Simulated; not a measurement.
# The band structure of BP

BP in the cubic space group F4̄3m, with a = 4.538 Å. The plot shows bands calculated with the LDA functional (a plane-wave cutoff of 420 eV and 10 × 10 × 10 k-points). Zero is the top of the valence band.

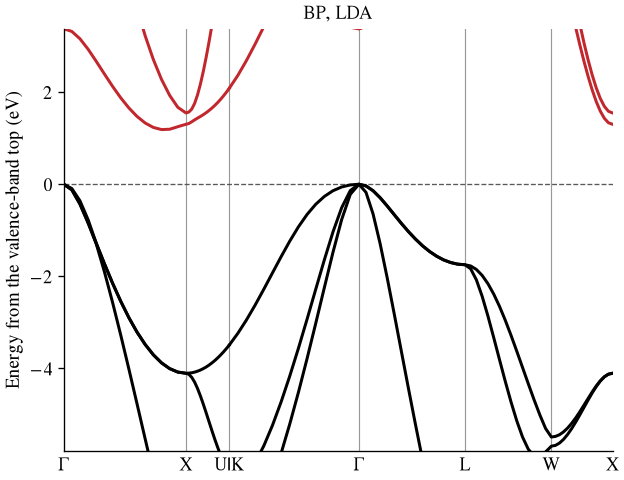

## Read from the plot

1. Where on the path does the valence band peak?
2. Where is the bottom of the conduction band?
3. Is the gap on this path direct, and how large is it?

## Answers

1. At Γ.
2. Between X and Γ (about 20 % of the way from X).
3. Indirect, 1.19 eV; the smallest vertical gap is 3.38 eV.

LDA as a rule gives too small a gap, so the measured one is probably larger.

The run (SCF, bands and DOS, LDA, BP, 2 atoms, k-mesh 10×10×10, cutoff 420 eV, dense mesh 18×18×18) took 4.1 s on 2 threads of Arm Neoverse V1, shared host.
